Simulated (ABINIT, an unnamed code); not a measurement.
# BN (F-43m): elastic constants by linear response

Wanted: the second derivatives of the energy of BN (F-43m) by strain, field and displacement.

Calculated with ABINIT 10.8.3; DFT LDA, scalar-relativistic, plane waves, PseudoDojo norm-conserving pseudopotentials.

Experimental background.

“Equation of state of cubic boron nitride at high pressures and temperatures” (2007, arxiv:cond-mat/0702656) reports for BN, zinc blende, by single-crystal x-ray diffraction (micron-sized single crystals selected from powder, 295 K): lattice constant a (a at ambient conditions) 3.6152 ± 0.0002 Å.

“Strong Confinment of optical fields using localised surface phonon polaritons in cubic Boron Nitride” (2018, arxiv:1812.11146) reports for BN, zinc blende (cubic), by Raman scattering, 488 nm excitation (commercial high-pressure high-temperature grown grain, about 200 um): Raman mode (TO phonon at Gamma) 1056 cm⁻¹.

This is a report of a sequence of runs, with most program output left out.

## 1. Starting point

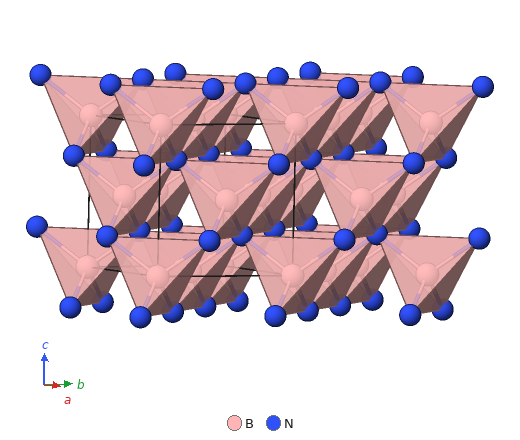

The cell as given, slightly off an axis (boron pink, nitrogen blue). 1×2×1 cells are drawn. This picture shows the conventional cell, with its axes. Some periodic images of atoms are drawn too.

## 2. Relaxation

Frequencies change by per cents with a per cent of volume, so the structure is first brought to rest at this level of theory.

The starting cell comes from a relaxation made beforehand in the unnamed code (LDA, PseudoDojo NC).

Contents of relax.abi:

```
# relaxation
ionmov 2
optcell 2
dilatmx 1.08
ntime 40
tolmxf 2.0d-06
tolvrs 1.0d-14
prtwf 0
prtden 0
chksymtnons 0

# basis, mesh and filling
ecut 36.0
ecutsm 0.5
ngkpt 10 10 10
nshiftk 1
shiftk 0.0 0.0 0.0
istwfk *1
occopt 1
nband 4
nstep 100
diemac 9.0
prtebands 0
prtgsr 0
useylm 1

# cell and atoms
acell 3*1.0 Angstrom
rprim 
    0.0 1.790942308 1.790942308
    1.790942308 0.0 1.790942308
    1.790942308 1.790942308 0.0
ntypat 2
znucl 5 7
natom 2
typat 1 2
xred 
    0.0 0.0 0.0
    0.75 0.75 0.75
pp_dirpath "./pseudo"
pseudos "B.upf, N.upf"
```

Started as:

```sh
$ OMP_NUM_THREADS=1 mpirun -n 2 abinit relax.abi > relax.log
```

Little changed from the start: no atom moved by 0.005 Å and no cell edge by 0.1 %.

Numbers from this step:

```
volume per atom : 5.745 Å³
pressure        : -2.42e-5 GPa
```

## 3. Ground state

The response is built on these wavefunctions, so the potential is converged far more tightly than an energy would need. The mesh is shifted off Γ, since shifted meshes converge sums over the zone faster. ecutsm smooths the kinetic energy at the cutoff, which the strain response needs since the basis changes with the cell.

Contents of gs.abi:

```
# ground state
tolvrs 1.0d-16
prtden 1
prtwf 1

# basis, mesh and filling
ecut 36.0
ecutsm 0.5
ngkpt 8 8 8
nshiftk 4
shiftk 
    0.5 0.5 0.5
    0.5 0.0 0.0
    0.0 0.5 0.0
    0.0 0.0 0.5
istwfk *1
occopt 1
nband 4
nstep 100
diemac 9.0
prtebands 0
prtgsr 0
useylm 1

# cell and atoms
acell 3*1.0 Angstrom
rprim 
    0.0 1.790982991 1.790982991
    1.790982991 0.0 1.790982991
    1.790982991 1.790982991 0.0
ntypat 2
znucl 5 7
natom 2
typat 1 2
xred 
    0.0 0.0 0.0
    0.75 0.75 0.75
pp_dirpath "./pseudo"
pseudos "B.upf, N.upf"
```

Started as:

```sh
$ OMP_NUM_THREADS=1 mpirun -n 2 abinit gs.abi > gs.log
```

Numbers from this step:

| Item | Value |
| --- | --- |
| pressure | 0.02291 GPa |

The cell stands at 0.023 GPa, close enough for phonons.

## 4. The gap at rest

Empty bands on the ground state's density check that the gap assumed so far is there in this cell.

Contents of gap.abi:

```
# empty bands on the ground state's density
iscf -2
getden_filepath "gso_DEN"
tolwfr 1.0d-12
nbdbuf 2
prtwf 0

# basis, mesh and filling
ecut 36.0
ecutsm 0.5
ngkpt 12 12 12
nshiftk 1
shiftk 0.0 0.0 0.0
istwfk *1
occopt 1
nband 8
nstep 100
diemac 9.0
prtebands 0
prtgsr 0
useylm 1

# cell and atoms
acell 3*1.0 Angstrom
rprim 
    0.0 1.790982991 1.790982991
    1.790982991 0.0 1.790982991
    1.790982991 1.790982991 0.0
ntypat 2
znucl 5 7
natom 2
typat 1 2
xred 
    0.0 0.0 0.0
    0.75 0.75 0.75
pp_dirpath "./pseudo"
pseudos "B.upf, N.upf"
```

Started as:

```sh
$ OMP_NUM_THREADS=1 mpirun -n 2 abinit gap.abi > gap.log
```

Numbers from this step:

```
gap on the k-mesh : 4.455 eV
```

In this cell the gap on the mesh is 4.5 eV, indirect (smallest direct 8.9 eV), so fixed occupations hold.

## 5. Zone-centre response

The derivative of the wavefunctions by k comes first, since the response to a field is built on it; then the field and the displacements that symmetry doesn't supply are solved at q = 0. Strain perturbations add the elastic and piezoelectric tensors.

It reads the wavefunctions written in step 3.

Contents of dfpt_gamma.abi:

```
ndtset 2

# common to the responses
getwfk_filepath "gso_WFK"
kptopt 2
nqpt 1
qpt 0.0 0.0 0.0
asr 0
chneut 0

# d/dk
rfelfd1 2
rfdir1 1 1 1
iscf1 -3
tolwfr1 1.0d-20

# displacements, field, strain
rfphon2 1
rfatpol2 1 2
rfdir2 1 1 1
rfelfd2 3
getddk2 1
rfstrs2 3
tolvrs2 1.0d-10
prtwf2 0

# basis, mesh and filling
ecut 36.0
ecutsm 0.5
ngkpt 8 8 8
nshiftk 4
shiftk 
    0.5 0.5 0.5
    0.5 0.0 0.0
    0.0 0.5 0.0
    0.0 0.0 0.5
istwfk *1
occopt 1
nband 4
nstep 100
diemac 9.0
prtebands 0
prtgsr 0
useylm 1

# cell and atoms
acell 3*1.0 Angstrom
rprim 
    0.0 1.790982991 1.790982991
    1.790982991 0.0 1.790982991
    1.790982991 1.790982991 0.0
ntypat 2
znucl 5 7
natom 2
typat 1 2
xred 
    0.0 0.0 0.0
    0.75 0.75 0.75
pp_dirpath "./pseudo"
pseudos "B.upf, N.upf"
```

Started as:

```sh
$ OMP_NUM_THREADS=1 mpirun -n 2 abinit dfpt_gamma.abi > dfpt_gamma.log
```

Read from the output:

| Property | Result |
| --- | --- |
| miss of the charge sum rule | 9.89e-6 e |
| largest acoustic frequency at the zone centre before the sum rule | 0.63 cm⁻¹ |
| highest optical zone-centre mode (no LO-TO term) | 1068 cm⁻¹ |
| lowest optical zone-centre mode | 1068 cm⁻¹ |
| mean high-frequency dielectric constant | 4.507 |
| largest Born charge in size (third of the trace) | 1.879 e |

Born charge (rows field, columns displacement), before the sum rule (e), principal values of the symmetric part by kind of site:

```tsv
atom	atoms with these values	low	middle	high	mean
B1	1	1.88	1.88	1.88	1.88
N2	1	-1.88	-1.88	-1.88	-1.88
```

In full for N2:

```
-1.88  0.00  0.00
 0.00 -1.88  0.00
 0.00  0.00 -1.88
```

High-frequency dielectric tensor:

```
4.51 0.00 0.00
0.00 4.51 0.00
0.00 0.00 4.51
```

The acoustic modes at Γ come out as far as 0.6 cm⁻¹ from zero, where they should vanish, a small numerical error; the Born charges miss their sum rule by 9.9e-6 e, which is good.

## 6. Zone-centre analysis

anaddb reads the merged derivatives, imposes the acoustic sum rule and charge neutrality, and adds the LO-TO term along chosen directions. Relaxed-ion constants follow from the clamped ones, the internal strain and the force constants.

Contents of anaddb.abi:

```
ddb_filepath "gamma_DDB"
output_file "anaddb.abo"
outdata_prefix "anaddb"
asr 1
chneut 1
enunit 2
eivec 1
nph1l 1
qph1l 0.0 0.0 0.0 1.0
dieflag 3
nph2l 3
qph2l 
    1.0 0.0 0.0 0.0
    0.0 0.0 1.0 0.0
    1.0 1.0 1.0 0.0
elaflag 3
instrflag 1
piezoflag 3
```

Contents of mrgddb.in:

```
gamma_DDB
merged
2
dfpt_gammao_DS2_DDB
gso_DDB
```

Started as:

```sh
$ mrgddb < mrgddb.in > mrgddb.log
$ OMP_NUM_THREADS=1 anaddb anaddb.abi > anaddb.log
```

This step gave:

```yaml
miss_of_the_charge_sum_rule: 1.00e-5 e
mean_static_dielectric_constant: 6.677
highest_mode_moved_by_the_lo_to_term: 1300 cm⁻¹
```

No LO-TO term; unit eigenvectors of the mass-weighted matrix, from anaddb's displacements. Modes at Γ, with each element's share of the kinetic energy:

```tsv
mode	frequency (cm⁻¹)	symmetry	B %	N %
1	0.0	acoustic	44	56
2	0.0	acoustic	44	56
3	0.0	acoustic	44	56
4	1068.4	T2	56	44
5	1068.4	T2	56	44
6	1068.4	T2	56	44
```

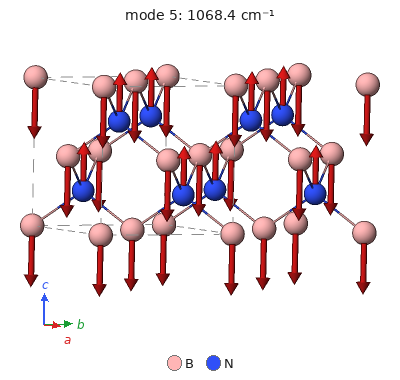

Displacement patterns of mode 5 at Γ; arrows are exaggerated. Bonds to atoms that aren't drawn are left out. 1×2×1 conventional cells are drawn. Some periodic images of atoms are drawn too.

Trace of the oscillator strength, degenerate modes summed. Lines of the infrared spectrum (strongest = 100):

```tsv
position (cm⁻¹)	lines merged	IR intensity, relative
1068	3	100
```

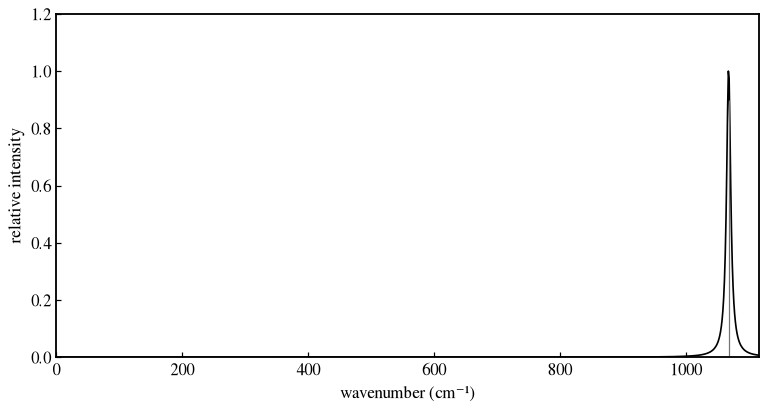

The infrared spectrum, broadened with Lorentzians of width 8 cm⁻¹; bars mark the lines.

Static dielectric tensor (ions relaxed, fixed cell):

```
6.68 0.00 0.00
0.00 6.68 0.00
0.00 0.00 6.68
```

C, clamped ions (GPa):

```
839.1 194.3 194.3   0.0   0.0   0.0
194.3 839.1 194.3   0.0   0.0   0.0
194.3 194.3 839.1   0.0   0.0   0.0
  0.0   0.0   0.0 486.9   0.0   0.0
  0.0   0.0   0.0   0.0 486.9   0.0
  0.0   0.0   0.0   0.0   0.0 486.9
```

C, relaxed ions (GPa):

```
839.1 194.3 194.3   0.0   0.0   0.0
194.3 839.1 194.3   0.0   0.0   0.0
194.3 194.3 839.1   0.0   0.0   0.0
  0.0   0.0   0.0 482.5   0.0   0.0
  0.0   0.0   0.0   0.0 482.5   0.0
  0.0   0.0   0.0   0.0   0.0 482.5
```

Piezoelectric e, clamped ions (C/m²). Tensor:

```tsv
field along	xx	yy	zz	yz	xz	xy
x	0	0	0	0.9884	0	0
y	0	0	0	0	0.9884	0
z	0	0	0	0	0	0.9884
```

Piezoelectric e, relaxed ions (C/m²). Tensor:

```tsv
field along	xx	yy	zz	yz	xz	xy
x	0	0	0	0.6994	0	0
y	0	0	0	0	0.6994	0
z	0	0	0	0	0	0.6994
```

The rule moves no optical mode by more than 0.1 cm⁻¹.

## 7. A second program

The same cell, potentials and cutoff go through another code, on another k mesh. Its k mesh is centred on Γ.

This step: DFT LDA, scalar-relativistic, plane waves, PseudoDojo norm-conserving pseudopotentials (unnamed code).

Contents of input.yaml:

```yaml
crystal:
  lattice:
    - [0.0, 1.7909829907, 1.7909829907]
    - [1.7909829907, 0.0, 1.7909829907]
    - [1.7909829907, 1.7909829907, 0.0]
  atoms:
    - { symbol: B, position: [0.0, 0.0, 0.0] }
    - { symbol: "N", position: [0.75, 0.75, 0.75] }
kpoints:
  mp_grid: { grid: [12, 12, 12] }
hamiltonian:
  xc: lda
  pseudopotentials: { kind: nc, accuracy: standard }
scf:
  occupations: { method: fixed }
output:
  eigenvalues: true
basis:
  ecutwfc: 979.61
phonons:
  method: dfpt
  dielectric: true
  rigid_motions: translations
```

Started as:

```sh
$ dft run input.yaml --threads 2 --pin off --max-ram 4096MiB --backend cpu --events-out ev --progress --plain --runs-dir out
```

Wall time 15 s (2 threads); peak memory 0.52 GiB.

Read from the output:

```yaml
gap_on_the_k_mesh: 4.456 eV
sum_rule_residual_before_enforcement: 1.90e-4 eV/Å²
miss_of_the_charge_sum_rule: 2.79e-6 e
mean_static_dielectric_constant: 6.676
```

Transverse modes. Infrared lines, with heights relative to the strongest:

```tsv
position (cm⁻¹)	label	IR intensity ((D/Å)²/amu), degenerate modes summed, relative
1068	T2	100
```

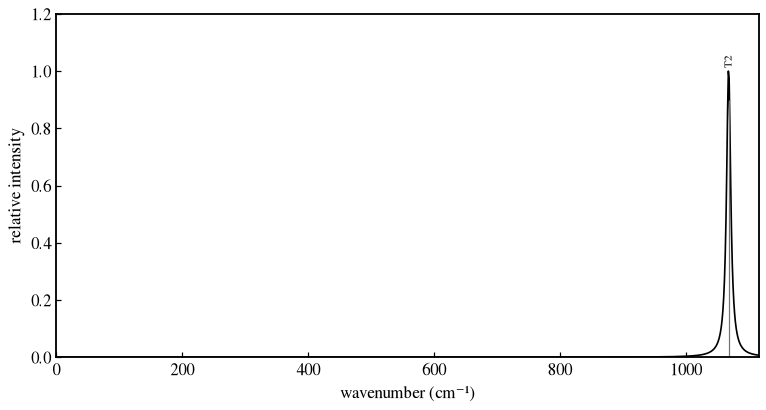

The infrared spectrum, broadened with Lorentzians of width 8 cm⁻¹; bars mark the lines.

## 8. Side by side: ABINIT PseudoDojo and the unnamed code, PseudoDojo

Worked out from the results:

- root-mean-square difference: 0.07 cm⁻¹
- largest difference: 0.07 cm⁻¹

Frequencies side by side, by row:

```tsv
q (reciprocal lattice)	mode	ABINIT PseudoDojo (cm⁻¹)	unnamed code, PseudoDojo (cm⁻¹)
0 0 0	1	0	0
0 0 0	2	0	0
0 0 0	3	0	0
0 0 0	4	1068	1068
0 0 0	5	1068	1068
0 0 0	6	1068	1068
```

The two runs side by side. Further quantities:

```tsv
quantity	ABINIT PseudoDojo	unnamed code, PseudoDojo
mean ε∞	4.507	4.507
largest Born charge in size (e; the first before, the second after the charge sum rule)	1.879	1.879
summed IR intensity ((D/Å)²/amu)	40.03	40.03
```

At the zone centre the largest difference (acoustic modes at Γ apart) is 0.007 % of the highest mode.

## 9. Finite strains in the unnamed code

Finite strains of the cell give the same constants by another road.

Changes to input.yaml since step 7:

```diff
@@ -16,2 +16,4 @@
 output:
+  forces: true
+  stress: true
   eigenvalues: true
@@ -19,5 +21,3 @@
   ecutwfc: 979.61
-phonons:
-  method: dfpt
-  dielectric: true
-  rigid_motions: translations
+elastic:
+  mode: relaxed_ion
```

Run time: 43 s. Hardware: 2 threads; peak memory 0.42 GiB.

Read from the output:

| Item | Value |
| --- | --- |
| pressure | -0.01759 GPa |

The Voigt bulk modulus by finite strains is 400.4 GPa.

## 10. The two compared

The two runs side by side. Further quantities:

```tsv
quantity	ABINIT	unnamed code
C11 (GPa)	839.1	822.2
C12 (GPa)	194.3	189.6
C13 (GPa)	194.3	189.6
C22 (GPa)	839.1	822.2
C23 (GPa)	194.3	189.6
C33 (GPa)	839.1	822.2
C44 (GPa)	482.5	477.9
C55 (GPa)	482.5	477.9
C66 (GPa)	482.5	477.9
```

## 11. Summary of results

- space group after relaxation: F-43m
- volume per atom: 5.74 Å³
- highest optical zone-centre mode (no LO-TO term): 1068 cm⁻¹
- highest mode moved by the LO-TO term: 1300 cm⁻¹
- mean high-frequency dielectric constant: 4.51
- largest Born charge in size (third of the trace): 1.88 e
- mean static dielectric constant: 6.68
- C11, C33, C44, C12 (relaxed ions): 839.1, 839.1, 482.5, 194.3 GPa
- imaginary optical modes at the zone centre (no q mesh in this session): none
- largest difference from the unnamed code, PseudoDojo: 0.07 cm⁻¹

**Reading.** BN (F-43m) has a bulk modulus of 409.3 GPa (Voigt mean, relaxed ions). Its largest piezoelectric constant is 0.70 C/m² in size. At the LDA level the optical modes of BN (F-43m) at the zone centre (no LO-TO term) lie at 1068 cm⁻¹. Along the directions run, the highest mode that the macroscopic field moves lies at 1300 cm⁻¹. Lattice motion raises the mean dielectric constant from 4.507 to 6.677. Letting the ions relax under strain lowers the stiffness by up to 4.3 GPa. Strain response and finite strains agree within 2.0 % of the largest constant. The Lyddane-Sachs-Teller relation holds: (ωLO/ωTO)² is 1.48 and ε₀/ε∞ is 1.48. ABINIT PseudoDojo and the unnamed code, PseudoDojo agree to 0.07 cm⁻¹ (0.007 % of the highest mode compared) on all solved modes but the acoustic ones at Γ, without the LO-TO term. These are harmonic frequencies at zero temperature: anharmonic shifts and linewidths and thermal expansion are left out. The unnamed code warns that the cutoff lies 14 % under the one recommended for these files; agreement at one cutoff is not convergence. The structure comes from a database by way of an earlier relaxation and need not be the phase that is stable at ambient conditions.

Computed beside measured:

| quantity | measured | LDA PseudoDojo norm-conserving, ABINIT | LDA PseudoDojo norm-conserving |
| --- | --- | --- | --- |
| lattice constant a (Å) | 3.6152 | 3.582 (-0.9 %) | - |
| Raman mode, TO phonon at Gamma (cm⁻¹) | 1056 | 1068 (+1.2 %) | 1068 (+1.2 %) |

Measured values from arxiv:cond-mat/0702656 (2007) and arxiv:1812.11146 (2018).

How well it matches: The lattice constant a is off by -0.9 %: fair agreement. The Raman mode is off by +1.2 % at LDA PseudoDojo norm-conserving, ABINIT: good agreement. The grades are ours: good and fair within 0.7 and 1.5 % for the lattice constant a and 3 and 7 % for the Raman mode. Zero-point motion and thermal expansion (measured at up to 295 K) are not in the computed lattice constants and Raman mode.

[Host names and launcher messages were left out of these logs when they were recorded.]

[Logs are printed without paths, hosts, clocks, repeated set-up lines and the standing remarks that a program may print on its own settings, such as how far it seeks lower states.]

[Hosts, paths, dates, database ids (printed as entryN), source tags and the programs' standing remarks are cut or masked in the printed files.]
